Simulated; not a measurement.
# Collinear magnetic orders of CeAl4Si2Ir, part 2 of 2

Does CeAl4Si2Ir prefer parallel or opposed moments?

Plane-wave spin-polarised DFT; first run at PBE with U = 6 eV on Ce f; each input names its own settings.

So far, largest site moment (μB): step 2 (run 1 (ferro +)) 0.993.

In doubt: a part-filled 4f shell, where there is one, can sit in one of many states (steps 3, 4), so energies may not be the lowest and differences between runs may mislead; couplings from runs with rigid moments are approximate, which bears on exchange couplings and what follows from them; derivatives with an open 4f shell can jump between states (in some of the runs), which bears on exchange couplings and what follows from them.

### Step 3. Order 2, typed as antiferro q=(0,1/2,0) +−

Level of this step: PBE with U = 6 eV on Ce f; plane-wave spin-polarised DFT, collinear, default PAW files, self-consistent single point.

Wavevectors q are in fractions of the reciprocal vectors of the first cell as typed.

Now an order with opposed moments, at the same cutoff and smearing.

To compare like with like, the orbital state of the lowest run so far is carried over.

The cell is doubled to 16 atoms to hold this order.

Contents of input.yaml:

```yaml
crystal:
  lattice:
    - [4.264056, 0.0, 0.0]
    - [0.0, 8.528112, 0.0]
    - [0.0, 0.0, 7.915248]
  atoms:
    - { symbol: Ce, position: [0.0, 0.0, 0.5], spin: 1.0 }
    - { symbol: Ce, position: [0.0, 0.5, 0.5], spin: -1.0 }
    - { symbol: Al, position: [0.0, 0.25, 0.829395] }
    - { symbol: Al, position: [0.0, 0.75, 0.829395] }
    - { symbol: Al, position: [0.5, 0.0, 0.829395] }
    - { symbol: Al, position: [0.5, 0.5, 0.829395] }
    - { symbol: Al, position: [0.0, 0.25, 0.170605] }
    - { symbol: Al, position: [0.0, 0.75, 0.170605] }
    - { symbol: Al, position: [0.5, 0.0, 0.170605] }
    - { symbol: Al, position: [0.5, 0.5, 0.170605] }
    - { symbol: Si, position: [0.5, 0.25, 0.643508] }
    - { symbol: Si, position: [0.5, 0.75, 0.643508] }
    - { symbol: Si, position: [0.5, 0.25, 0.356492] }
    - { symbol: Si, position: [0.5, 0.75, 0.356492] }
    - { symbol: Ir, position: [0.0, 0.0, 0.0] }
    - { symbol: Ir, position: [0.0, 0.5, 0.0] }
magnetization:
  spin_polarized: true
kpoints:
  mp_grid: { grid: [10, 5, 6] }
hamiltonian:
  xc: pbe
  hubbard:
    occupation_matrices:
      a0_more:
        matrix:
          - [0.0111, 0.0, 0.0, 0.0003, 0.0, 0.0, 0.0]
          - [0.0, 0.6295, 0.0, 0.0, 0.0, 0.474, 0.0]
          - [0.0, 0.0, 0.0046, 0.0, 0.0, 0.0, -0.0017]
          - [0.0003, 0.0, 0.0, 0.0088, 0.0, 0.0, 0.0]
          - [0.0, 0.0, 0.0, 0.0, 0.0097, 0.0, 0.0]
          - [0.0, 0.474, 0.0, 0.0, 0.0, 0.3651, 0.0]
          - [0.0, 0.0, -0.0017, 0.0, 0.0, 0.0, 0.0077]
      a0_less:
        matrix:
          - [0.0103, 0.0, 0.0, 0.0, 0.0, 0.0, 0.0]
          - [0.0, 0.0034, 0.0, 0.0, 0.0, 0.0006, 0.0]
          - [0.0, 0.0, 0.004, 0.0, 0.0, 0.0, -0.0014]
          - [0.0, 0.0, 0.0, 0.0074, 0.0, 0.0, 0.0]
          - [0.0, 0.0, 0.0, 0.0, 0.0091, 0.0, 0.0]
          - [0.0, 0.0006, 0.0, 0.0, 0.0, 0.0065, 0.0]
          - [0.0, 0.0, -0.0014, 0.0, 0.0, 0.0, 0.0069]
    sites:
      - { site: 0, l: f, u_eff: 6.0, starting_ns: [{ spin: up, occupation_matrix: a0_more }, { spin: down, occupation_matrix: a0_less }] }
      - { site: 1, l: f, u_eff: 6.0, starting_ns: [{ spin: up, occupation_matrix: a0_less }, { spin: down, occupation_matrix: a0_more }] }
scf:
  occupations: { method: fermi_dirac, width: 0.1 }
  lower_state_search: "off"
checkpoint:
  write: ground.run
  compress: false
  write_wavefunctions: false
  write_every: 100000
```

Launch:

```bash
> dft run input.yaml --threads 4 --pin off --max-ram 8192MiB --backend cpu --events-out ev --progress --plain --runs-dir out
```

Numbers of over 12 decimals in the logs are rounded to 6 here.

What it wrote:

```text
[...]
band count auto-derived: 68, from the close of a first SCF at 66 (N_el = 98.0; filled up to band 49; 66 by the electrons, moments and atoms)
[...]
Crystal: 16 atoms, lattice volume = 287.833 Å³
Basis set: ecut = 420 eV, 5605 PW (Γ)
Bands: 66, of which v1, the nominal top of the filled ones, is band 49 counted from 1 (48 counted from 0)
Symmetry: 8 space group operations
[...]
k-points: 72 of 300
[...]
Starting moments: Σ|m| = 2 μB on 2 of 16 sites
Starting magnetic order: antiferromagnet; a translation exchanges its spin sublattices: spin-degenerate at every k-point
[...]
SCF iter   1: F=—  HF=-43880.035288 eV  |F-HF|=—  |Δ(HF+E_count)|=         —  Δρ=5.00e-2 (↑5.00e-2 ↓5.00e-2)  dr2=5.11e1  dr2_m=1.03e0  M=0.000 μB ∫|m|=2.071 μB  β_m=1.00  ethr=3.10e-3  ⟨swp⟩=12.5  Hψ=26763  notcnv=0  defer=4
[...]
SCF iter   5: F=—  HF=-43873.357552 eV  |F-HF|=—  |Δ(HF+E_count)|=   4.32e-2  Δρ=3.23e-3 (↑3.23e-3 ↓3.23e-3)  dr2=1.40e-1  dr2_m=1.60e-3  M=0.000 μB ∫|m|=2.231 μB  β_m=0.30  ethr=4.05e-4  ⟨swp⟩=9.9  Hψ=13747  notcnv=0  defer=75
[...]
spin-set hold released at iteration 5 (site moments contracting): the magnetisation degrees of freedom join the quasi-Newton model from the next iteration; the mixer history was flushed
SCF iter   6: F=—  HF=-43873.366983 eV  |F-HF|=—  |Δ(HF+E_count)|=   9.43e-3  Δρ=2.27e-3 (↑2.27e-3 ↓2.27e-3)  dr2=7.49e-2  dr2_m=5.21e-4  M=0.000 μB ∫|m|=2.228 μB  β_m=0.63  ethr=1.43e-4  ⟨swp⟩=5.4  Hψ=7778  notcnv=0  defer=37
[...]
SCF iter  14: F=-43873.375907 eV  HF=-43873.375907 eV  |F-HF|=3.87e-8  |Δ(HF+E_count)|=   7.59e-7  Δρ=2.05e-6 (↑2.05e-6 ↓2.05e-6)  dr2=3.48e-8  dr2_m=4.33e-9  M=0.000 μB ∫|m|=2.221 μB  ethr=6.61e-11  ⟨swp⟩=7.1  Hψ=16463  notcnv=0
SCF 1, on 66 bands, converged in 14 iterations: F = -43873.375907 eV; the run's SCF on all bands comes behind
[...]
The result of the SCF on 66 bands, without forces or a stress, told ahead of the SCF on all bands, whose result is the run's:
SCF converged after 14 iterations
Magnetization: 0.0000 μB (49.0000 up, 49.0000 down)
Absolute magnetization: 2.1885 μB (∫|ρ↑−ρ↓|, with the PAW one-centre terms)
[...]
Per-site moments (μB) at R_I (Å): [(0.997659, 1.329080), (-0.997659, 1.329080), (7.96849590041085e-18, 1.041027), (3.3809568812525835e-17, 1.041027), (-0.00229523, 1.041027), (0.00229523, 1.041027), (2.188473654316833e-17, 1.041027), (-8.042228712262296e-18, 1.041027), (-0.00229523, 1.041027), (0.00229523, 1.041027), (-1.5381463195092952e-17, 0.937119), (2.0826159547180318e-17, 0.937119), (2.883312973753133e-18, 0.937119), (-1.9605438245628143e-17, 0.937119), (7.390342003204615e-5, 1.041027), (-7.390342003204615e-5, 1.041027)]
Free energy (F): -43873.375907 eV
[...]
Internal energy: -43873.226915 eV  (E = F + TS)
E sigma→0 (E₀):  -43873.301411 eV
Entropy (-TS):   -0.148992 eV (-9.312 meV/atom)
Fermi energy:    11.147415 eV
[...]
--- Specified on-site occupations, and those of the state reported ---
  electrons in the specified blocks: 2.1682 specified, 2.1681 found
  site 0 (l=f) ↑: largest change of an orbital's occupation 0.0014; electrons 1.0365 specified, 1.0369 found; spectral distance 0.0003
  site 1 (l=f) ↓: largest change of an orbital's occupation 0.0014; electrons 1.0365 specified, 1.0369 found; spectral distance 0.0003
[...]
--- Band table (eV; the first three rows and the last of 144) ---
  k-point 0 ↑: bands = [... 45 lower, 9.8900, 10.6969, 10.9508, 11.2598, 11.2905, 11.4249, 11.4627, 11.6377, ... 13 higher]
  k-point 1 ↑: bands = [... 45 lower, 10.0438, 10.7289, 10.8354, 10.8734, 10.9419, 11.5155, 11.6123, 11.6465, ... 13 higher]
  k-point 2 ↑: bands = [... 45 lower, 10.3231, 10.5955, 10.6504, 10.7751, 11.1160, 11.8921, 11.9691, 12.0200, ... 13 higher]
  k-point 71 ↓: bands = [... 45 lower, 8.8211, 9.1395, 10.0412, 10.8076, 12.3060, 12.3904, 12.6020, 12.6203, ... 13 higher]
Bands: 68, of which v1, the nominal top of the filled ones, is band 49 counted from 1 (48 counted from 0)
[...]
Starting moments: Σ|m| = 2 μB on 2 of 16 sites; this step starts from the density that it was given
iter 1 solved again at ethr=1.07e-6 eV; its pass at ethr=3.10e-3 eV (dr2=1.04e-3 eV) is discarded
SCF iter   1: F=—  HF=-43873.375908 eV  |F-HF|=—  |Δ(HF+E_count)|=         —  Δρ=2.08e-6 (↑2.08e-6 ↓2.08e-6)  dr2=4.17e-8  dr2_m=4.29e-9  M=0.000 μB ∫|m|=2.221 μB  β_m=0.30  ethr=1.07e-6  ⟨swp⟩=3.3  Hψ=35947  notcnv=0
eigensolver tolerance schedule: the retry pair's looser diagonalisation over-reported the residual by 25028.43 of it (diagonalisation noise at an unbounded share of the residual, at the tolerance the schedule requests for it); recorded, not acted on — ethr = c·dr2/N_el stays at c = 1.0e-1
[...]
SCF iter   2: F=-43873.375907 eV  HF=-43873.375907 eV  |F-HF|=4.87e-8  |Δ(HF+E_count)|=   3.92e-7  Δρ=1.78e-6 (↑1.78e-6 ↓1.78e-6)  dr2=1.48e-8  dr2_m=4.04e-9  M=0.000 μB ∫|m|=2.221 μB  ethr=4.26e-11  ⟨swp⟩=13.2  Hψ=27237  notcnv=0
SCF 2 converged in 2 iterations: F = -43873.375907 eV  dr2 = 1.48e-8
SCF converged after 16 iterations (14 of them on 66 bands)
Magnetization: 0.0000 μB (49.0000 up, 49.0000 down)
Absolute magnetization: 2.1885 μB (∫|ρ↑−ρ↓|, with the PAW one-centre terms)
[...]
Per-site moments (μB) at R_I (Å): [(0.997659, 1.329080), (-0.997659, 1.329080), (4.31007625981632e-17, 1.041027), (1.084085943269683e-17, 1.041027), (-0.00229524, 1.041027), (0.00229524, 1.041027), (1.546162935245974e-17, 1.041027), (-3.3856902103428862e-18, 1.041027), (-0.00229524, 1.041027), (0.00229524, 1.041027), (-1.6144104694712755e-17, 0.937119), (-1.4979913743403066e-17, 0.937119), (7.739659330778988e-18, 0.937119), (-2.086727476632242e-17, 0.937119), (7.386293708100895e-5, 1.041027), (-7.386293708100895e-5, 1.041027)]
Free energy (F): -43873.375907 eV
[...]
Internal energy: -43873.226916 eV  (E = F + TS)
E sigma→0 (E₀):  -43873.301412 eV
Entropy (-TS):   -0.148991 eV (-9.312 meV/atom)
Fermi energy:    11.147412 eV
[...]
--- Specified on-site occupations, and those of the state reported ---
  electrons in the specified blocks: 2.1682 specified, 2.1681 found
[...]
--- Band table (eV; the first three rows and the last of 144) ---
  k-point 0 ↑: bands = [... 45 lower, 9.8900, 10.6969, 10.9508, 11.2598, 11.2905, 11.4249, 11.4627, 11.6377, ... 15 higher]
  k-point 1 ↑: bands = [... 45 lower, 10.0438, 10.7289, 10.8354, 10.8734, 10.9419, 11.5155, 11.6123, 11.6465, ... 15 higher]
  k-point 2 ↑: bands = [... 45 lower, 10.3231, 10.5955, 10.6504, 10.7751, 11.1160, 11.8921, 11.9691, 12.0200, ... 15 higher]
  k-point 71 ↓: bands = [... 45 lower, 8.8211, 9.1395, 10.0412, 10.8075, 12.3060, 12.3904, 12.6020, 12.6203, ... 15 higher]
Occupation matrices written to <dir>
```

Wall time 91 s (4 threads of Arm Neoverse V1, shared host); peak memory 2.6 GiB; 6 min of CPU time.

Site moment by atom:

| atom | site moment (μB) |
| --- | --- |
| Ce1 | 0.998 |
| Ce2 | -0.998 |
| Al3 | 0.000 |
| Al4 | 0.000 |
| Al5 | -0.002 |
| Al6 | 0.002 |
| Al7 | 0.000 |
| Al8 | 0.000 |
| Al9 | -0.002 |
| Al10 | 0.002 |
| Si11 | 0.000 |
| Si12 | 0.000 |
| Si13 | 0.000 |
| Si14 | 0.000 |
| Ir15 | 0.000 |
| Ir16 | 0.000 |

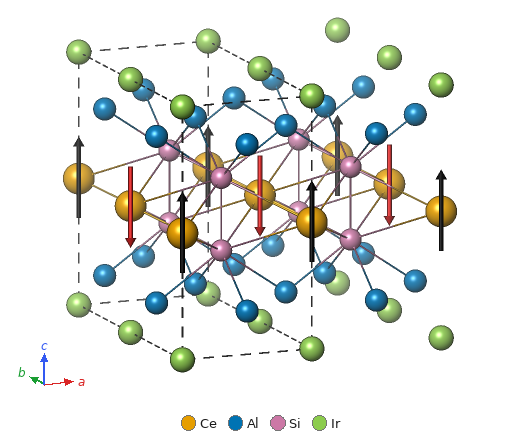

Site moment as arrows, the longest 0.998 μB. Up and down stand for the sign. Arrows give size and sign along the axis of quantisation, drawn up and down the page. The two directions have two colours. 2×1×1 cells are drawn. Some periodic images of atoms are drawn too.

The run ends antiferromagnetic, with moments up to 0.998 μB.

### Step 4. Order 3, typed as antiferro q=(1/2,1/2,0) +−

A self-consistent run from these starting moments shows which magnetic state they lead to.

To compare like with like, the orbital state of the lowest run so far is carried over.

This order needs a doubled cell of 16 atoms.

This run holds the same structure in another cell (a 4.264 → 8.528 Å, b 8.528 → 6.030 Å, γ 90.0 → 45.0°).

input.yaml, the sections that differ from step 3:

```yaml
crystal:
  lattice:
    - [8.528112, 0.0, 0.0]
    - [4.264056, 4.264056, 0.0]
    - [0.0, 0.0, 7.915248]
  atoms:
    - { symbol: Ce, position: [0.0, 0.0, 0.5], spin: 1.0 }
    - { symbol: Ce, position: [0.5, 0.0, 0.5], spin: -1.0 }
    - { symbol: Al, position: [0.75, 0.5, 0.829395] }
    - { symbol: Al, position: [0.25, 0.5, 0.829395] }
    - { symbol: Al, position: [0.25, 0.0, 0.829395] }
    - { symbol: Al, position: [0.75, 0.0, 0.829395] }
    - { symbol: Al, position: [0.75, 0.5, 0.170605] }
    - { symbol: Al, position: [0.25, 0.5, 0.170605] }
    - { symbol: Al, position: [0.25, 0.0, 0.170605] }
    - { symbol: Al, position: [0.75, 0.0, 0.170605] }
    - { symbol: Si, position: [0.0, 0.5, 0.643508] }
    - { symbol: Si, position: [0.5, 0.5, 0.643508] }
    - { symbol: Si, position: [0.0, 0.5, 0.356492] }
    - { symbol: Si, position: [0.5, 0.5, 0.356492] }
    - { symbol: Ir, position: [0.0, 0.0, 0.0] }
    - { symbol: Ir, position: [0.5, 0.0, 0.0] }
kpoints:
  mp_grid: { grid: [5, 10, 6] }
# magnetization, hamiltonian, scf, checkpoint: as in step 3
```

What it wrote:

```text
Warning: crystal.symmetry: narrowed to the stabiliser of the occupation matrices — unitary ops 16 → 8, anti-unitary 16 → 8; lowered by the specified shells (site 0, l: f), (site 1, l: f); largest admitted image defect 2.2e-16, smallest excluded 6.2e-1 — at a splitting's scale: the group the occupation matrices' own texture admits
[...]
Crystal: 16 atoms, lattice volume = 287.833 Å³
[...]
k-point 1 ↑: bands = [... 45 lower, 9.5613, 9.5871, 9.9128, 10.8352, 11.5156, 11.6060, 11.8234, 12.4271, ... 15 higher]
  k-point 2 ↑: bands = [... 45 lower, 9.3551, 9.4039, 10.6504, 11.1160, 11.9689, 12.0171, 12.0285, 12.3340, ... 15 higher]
  k-point 71 ↓: bands = [... 45 lower, 9.5401, 9.7140, 10.8090, 10.9451, 11.4391, 12.0150, 12.2203, 12.5985, ... 15 higher]
Occupation matrices written to <dir>
[key lines of the parts left out:]
SCF converged after 16 iterations (14 of them on 66 bands)
Magnetization: 0.0000 μB (49.0000 up, 49.0000 down)
Free energy (F): -43873.375196 eV
Fermi energy:    11.147197 eV
```

It took 96 s on 4 threads; peak memory 2.7 GiB; 6.3 min of CPU time.

Site moment by atom:

| atom | site moment (μB) |
| --- | --- |
| Ce1 | 0.994 |
| Ce2 | -0.994 |
| Al3 | 0.000 |
| Al4 | 0.000 |
| Al5 | 0.000 |
| Al6 | 0.000 |
| Al7 | 0.000 |
| Al8 | 0.000 |
| Al9 | 0.000 |
| Al10 | 0.000 |
| Si11 | 0.000 |
| Si12 | 0.000 |
| Si13 | 0.000 |
| Si14 | 0.000 |
| Ir15 | -0.001 |
| Ir16 | 0.001 |

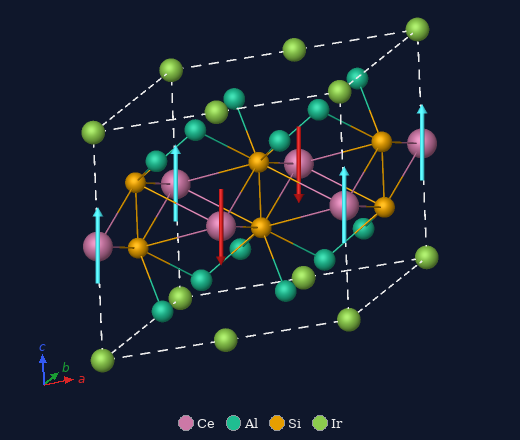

Site moment as arrows, the longest 0.994 μB. Up and down stand for the sign. Arrows give size and sign along the axis of quantisation, drawn up and down the page. The two directions have two colours. Some periodic images of atoms are drawn too.

The run ends antiferromagnetic, with moments up to 0.994 μB, 0.0802 meV an atom above the first run in free energy.

### Step 5. Ranking

Lowest of the starts tried; no proof of the ground state. Ranking, by row:

| typed order | final state | order kept | energy over the lowest (meV an atom) | energy (meV a magnetic atom) | largest moment (μB) | net moment (μB a cell) | atoms |
| --- | --- | --- | --- | --- | --- | --- | --- |
| ferro + | ferromagnetic | yes | 0 | 0 | 0.993 | 1 | 8 |
| antiferro q=(0,1/2,0) +- | antiferromagnetic | yes | 0.036 | 0.286 | 0.998 | 0 | 16 |
| antiferro q=(1/2,1/2,0) +- | antiferromagnetic | yes | 0.08 | 0.642 | 0.994 | 0 | 16 |

### Step 6. Do the couplings give these energies?

Couplings from a run on the lowest state (rigid moments), the nearest shells, then any above a tenth of the largest J:

| pair | distance (Å) | mean J (meV) | range within the shell (meV) |
| --- | --- | --- | --- |
| Ce–Ce | 4.26 | 0.0995 | 0.26 |
| Ce–Ce | 6.03 | -0.0439 | 0 |
| Ce–Ce | 7.92 | 0.00923 | 0 |
| Ce–Ce | 8.53 | 0.00350 | 0.031 |
| Ce–Ce | 8.99 | 0.00112 | 0.0050 |
| Ce–Ce | 9.53 | -0.00371 | 0 |

With E = −Σ J e·e over ordered pairs, summed pair by pair out to 9.95 Å, the orders cost (meV a magnetic atom):

| typed order | self-consistent | from the couplings |
| --- | --- | --- |
| ferro + | 0.0 | 0.0 |
| antiferro q=(0,1/2,0) +- | 0.3 | 0.5 |
| antiferro q=(1/2,1/2,0) +- | 0.6 | 0.8 |

### Step 7. What came out

* lowest state found: ferromagnetic (typed ferro +)
* largest site moment in that state: 0.993 μB
* net moment a cell in that state: 1 μB
* next state: antiferromagnetic, 0.286 meV a magnetic atom higher

What this shows: Of the runs that finished, the ferromagnetic state from the start «ferro +» lies lowest, with moments up to 0.993 μB, 0.29 meV a magnetic atom below the next, an antiferromagnetic state. The two lowest states lie so close that the mesh, the functional or spin–orbit coupling could swap them. The moments on Ce change by no more than 1 % between the orders, so they keep their size. A coupling run on the lowest state with moments reads a negative rotation (-0.55 meV a cell at q = (-0.50, 0.00, 0.00) of its cell, a point of a coarse mesh), so another order, collinear or not, may lie lower; for orders in the ranking the self-consistent energies outweigh this reading. The couplings rank the orders as the self-consistent runs do; the largest miss is 0.195 meV, on an order at 0.286 meV. These are free energies at a smearing of 0.1 eV; extrapolated to zero width the step to the next state is 0.187 meV a magnetic atom.

Caveats: Only free energies at a smearing of 0.1 eV are compared; with states at the Fermi level the differences shift at zero width. Only 3 distinct end states were reached, which is no proof of the ground state: further patterns and wavevectors are not in the ranking. Computed site moments are spin alone, inside a sphere; measured ones hold the orbital part as well. The cell is a computed entry of a database, at its computed volume; whether it is the phase that this substance takes at low temperature was not checked, so the results belong to this structure alone. Compounds of Ce, Sm and Yb can be of mixed valence; a U then imposes a local moment that the real crystal need not have. Open f shells have many stationary orbital fillings and no spin–orbit coupling acts here, so the state need not be the lowest and spin-only moments miss the orbital part.

Comparison with the measured values:

| quantity | measured | PBE with U = 6 eV on Ce f |
| --- | --- | --- |
| moment (Ce) (μB) | 1.41 | 0.99 (-29.6 %) |

Measured values from arxiv:1503.06860 (2015).

**Verdict.** The moment is off by -29.6 %. No cell relaxation is part of this session.

[Logs and program files are shortened in this print: banners, set-up blocks, solver, clock and traceback lines can be left out without a mark of their own.]

[Logs are printed without paths, hosts, clocks, repeated set-up lines and the standing remarks that a program may print on its own settings, such as how far it seeks lower states.]

[Hosts, paths, dates, database ids (printed as entryN), source tags and the programs' standing remarks are cut or masked in the printed files.]

[Where a cell is said to come from a database of computed structures, the database is the Materials Project.]
